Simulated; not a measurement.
**CH₃F₂NOSn: a short trajectory**

What does CH₃F₂NOSn do in its first 60 fs at constant energy, with the temperature set to 700 K?

Computed with an electronic-structure code, Gaussian basis. Level: r2SCAN/def2-SVP with D3(BJ) with three-body dispersion.

### Step 1. The geometry

The structure was relaxed beforehand with PBE0-D4 in a triple-zeta def2 set. Sn takes the def2 core potential; no spin-orbit term is included.

9 atoms, charge 0, spin multiplicity 1.

Atoms are counted from 1 here; the program's logs count them from 0.

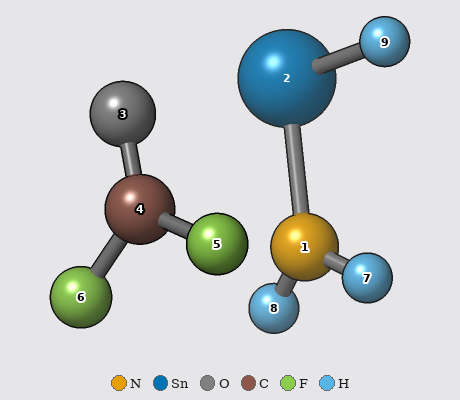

The geometry (colours as in the key); atoms are numbered from 1 in the order of the file.

As a file:

```xyz
9

N     0.5552   -1.2247    0.1505
Sn    1.4163   -0.4246   -1.5116
O    -0.8256    1.4509   -0.9223
C    -1.2513    1.0332    0.0902
F    -0.8214    1.3398    1.2813
F    -2.2751    0.2363    0.2119
H     0.9049   -1.0705    1.0839
H     0.0030   -2.0675    0.1076
H     2.3826    0.6810   -0.5087
```

### Step 2. The run

in.yaml

```yaml
crystal:
  periodic: [false, false, false]
  atoms:
    - {symbol: N, position_ang: [0.555240, -1.224737, 0.150463]}
    - {symbol: Sn, position_ang: [1.416344, -0.424579, -1.511620]}
    - {symbol: O, position_ang: [-0.825590, 1.450901, -0.922289]}
    - {symbol: C, position_ang: [-1.251348, 1.033161, 0.090220]}
    - {symbol: F, position_ang: [-0.821424, 1.339801, 1.281330]}
    - {symbol: F, position_ang: [-2.275140, 0.236318, 0.211942]}
    - {symbol: H, position_ang: [0.904874, -1.070485, 1.083915]}
    - {symbol: H, position_ang: [0.003005, -2.067542, 0.107609]}
    - {symbol: H, position_ang: [2.382638, 0.680963, -0.508669]}
basis:
  gaussian: {orbitals: def2-SVP}
magnetization: {spin_polarized: true, initial_magnetization: 0}
hamiltonian: {xc: {name: r2SCAN}, dispersion: d3bjatm}
md: {timestep: 2 fs, n_steps: 30, ensemble: nve, temperature: 700, initial_velocities: maxwell_boltzmann, seed: 63}
```

The run is started by

```sh
> dft run in.yaml --threads 4 --pin off --events-out ev --progress --plain --max-ram 10444MiB
```

Output, cut to the lines that bear on the results:

```text
Functional definition: r2SCAN
  name "r2SCAN"
  cite "Furness, Kaplan, Ning, Perdew & Sun, J. Phys. Chem. Lett. 11, 8208 (2020) doi:10.1021/acs.jpclett.0c02405"
  cite "Furness, Kaplan, Ning, Perdew & Sun, J. Phys. Chem. Lett. 11, 9248 (2020) doi:10.1021/acs.jpclett.0c03077"
  parent r2scan
[...]
1234 factors; their error is unknown
[...]
mean field -15877.71701866 eV, -583.4953381327 hartree, gradient 3.4e-5 eV, S^2 0.000000; 0 other end points of the search recorded, 0 dependent functions left out
[...]
reference -15877.71702969 eV, -583.4953385379 hartree; 32, 32 occupied and 79, 79 virtual orbitals, 1234 factors
md step     0: t =     0.00 fs  T =   700.0 K  F+E_penalty+E_count = -15877.77317914 eV  E_kin = 0.633374 eV  conserved = -15877.13980515 eV  (36 SCF iters)
[...]
md step     7: t =    14.00 fs  T =   285.6 K  F+E_penalty+E_count = -15877.38325359 eV  E_kin = 0.258426 eV  conserved = -15877.12482727 eV  (36 SCF iters, 3 dispersion substeps)
[...]
md step    14: t =    28.00 fs  T =   420.8 K  F+E_penalty+E_count = -15877.50868400 eV  E_kin = 0.380768 eV  conserved = -15877.12791597 eV  (35 SCF iters, 3 dispersion substeps)
[...]
md step    21: t =    42.00 fs  T =   252.4 K  F+E_penalty+E_count = -15877.35503982 eV  E_kin = 0.228340 eV  conserved = -15877.12669965 eV  (36 SCF iters, 3 dispersion substeps)
[...]
md step    28: t =    56.00 fs  T =   256.9 K  F+E_penalty+E_count = -15877.34961334 eV  E_kin = 0.232487 eV  conserved = -15877.11712655 eV  (35 SCF iters, 3 dispersion substeps)
[...]
md step    29: t =    58.00 fs  T =   289.9 K  F+E_penalty+E_count = -15877.39272021 eV  E_kin = 0.262340 eV  conserved = -15877.13038033 eV  (36 SCF iters, 3 dispersion substeps)
[...]
md step    30: t =    60.00 fs  T =   301.3 K  F+E_penalty+E_count = -15877.40141058 eV  E_kin = 0.272643 eV  conserved = -15877.12876734 eV  (43 SCF iters, 3 dispersion substeps)
Total energy: -15877.40142144 eV, -583.4837401487 hartree
Atom 0 at     0.327144    -1.144419     0.068324 Å, force    -0.452722    -0.192983     0.160239 eV/Å
Atom 1 at     1.421249    -0.414203    -1.508565 Å, force     0.313783     0.514856    -1.079331 eV/Å
Atom 2 at    -0.715212     1.372228    -0.945279 Å, force    -0.475331    -1.106898     0.571417 eV/Å
Atom 3 at    -1.132704     0.924252     0.078564 Å, force    -1.862134     0.415486     1.304805 eV/Å
Atom 4 at    -0.852266     1.458415     1.277738 Å, force     0.103560    -0.886793    -0.963788 eV/Å
Atom 5 at    -2.269772     0.137618     0.302978 Å, force     2.402747     1.295186    -1.005089 eV/Å
Atom 6 at     0.938619    -1.271771     0.851889 Å, force     0.267134     0.060944     1.076020 eV/Å
Atom 7 at    -0.169157    -2.029419    -0.053922 Å, force    -0.108932     0.142557    -0.151695 eV/Å
Atom 8 at     2.427436     0.677150    -0.477798 Å, force    -0.188105    -0.242355     0.087421 eV/Å
Dipole moment:     0.131813    -0.455191     0.144799 e Å
```

Wall time 1.8 min (4 threads of Intel Xeon Platinum 8259CL at 2.50GHz, shared host).

### Step 3. Frames and traces

Every 2 steps, with energies from the start:

```
time (fs)  T (K)  potential (meV)  conserved (meV)  Sn2–H9 (Å)
      0.0    700              0.0             0.00       1.778
      4.0    405            283.7            17.25       1.913
      8.0    280            393.9            14.29       1.903
     12.0    316            356.9             9.23       1.760
     16.0    291            386.2            16.20       1.672
     20.0    399            280.3             8.04       1.790
     24.0    398            286.4            13.30       1.920
     28.0    421            264.5            11.89       1.900
     32.0    425            256.7             8.09       1.752
     36.0    277            398.9            16.27       1.674
     40.0    243            427.9            14.54       1.799
     44.0    303            378.3            18.87       1.923
     48.0    531            164.4            11.25       1.896
     52.0    501            191.8            12.09       1.747
     56.0    257            423.6            22.68       1.680
     60.0    301            371.8            11.04       1.807
```

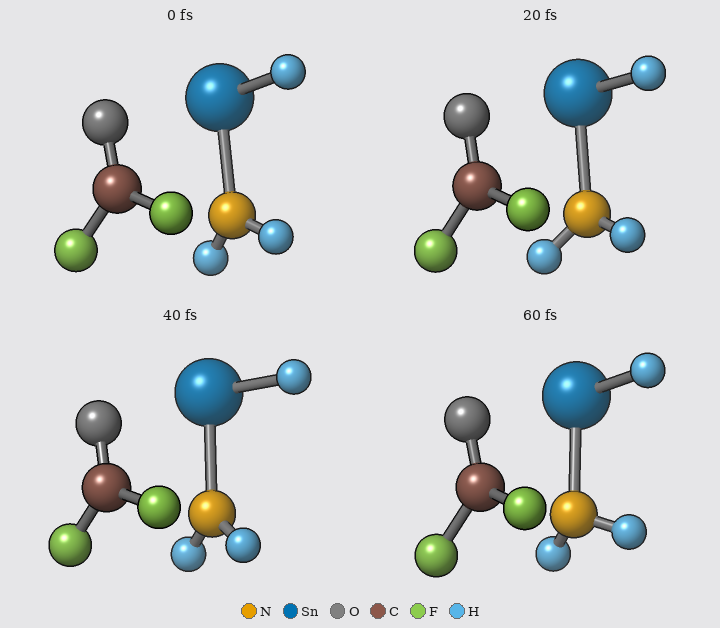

Four frames; sticks are those of the first frame.

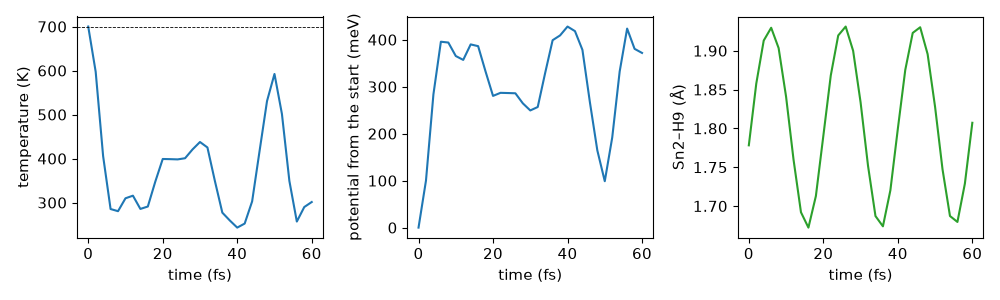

Temperature (the set value dashed), potential energy and the bond that swings most.

Positions (Å) and forces (eV/Å) at 60.0 fs:

```xyz
9

N     0.327   -1.144    0.068   -0.453   -0.193    0.160
Sn    1.421   -0.414   -1.509    0.314    0.515   -1.079
O    -0.715    1.372   -0.945   -0.475   -1.107    0.571
C    -1.133    0.924    0.079   -1.862    0.415    1.305
F    -0.852    1.458    1.278    0.104   -0.887   -0.964
F    -2.270    0.138    0.303    2.403    1.295   -1.005
H     0.939   -1.272    0.852    0.267    0.061    1.076
H    -0.169   -2.029   -0.054   -0.109    0.143   -0.152
H     2.427    0.677   -0.478   -0.188   -0.242    0.087
```

### Step 4. Outcome

| quantity | value |
| --- | --- |
| length | 30 steps of 2.0 fs |
| temperature, first and last frame | 700, 301 K |
| temperature, second half | mean 362 K, from 243 to 592 K |
| swing of the potential | 428 meV |
| largest change of the conserved energy | 22.68 meV |
| range of Sn2–H9 | 1.672 to 1.931 Å |

In words: The temperature starts at 700 K and ranges from 243 to 700 K; in so small a system it swings widely. The conserved energy moves by 22.68 meV, 5.3 % of the potential's swing. Sn2–H9 swings most, by 0.26 Å; no bond breaks. A run of 60 fs gives no averages.
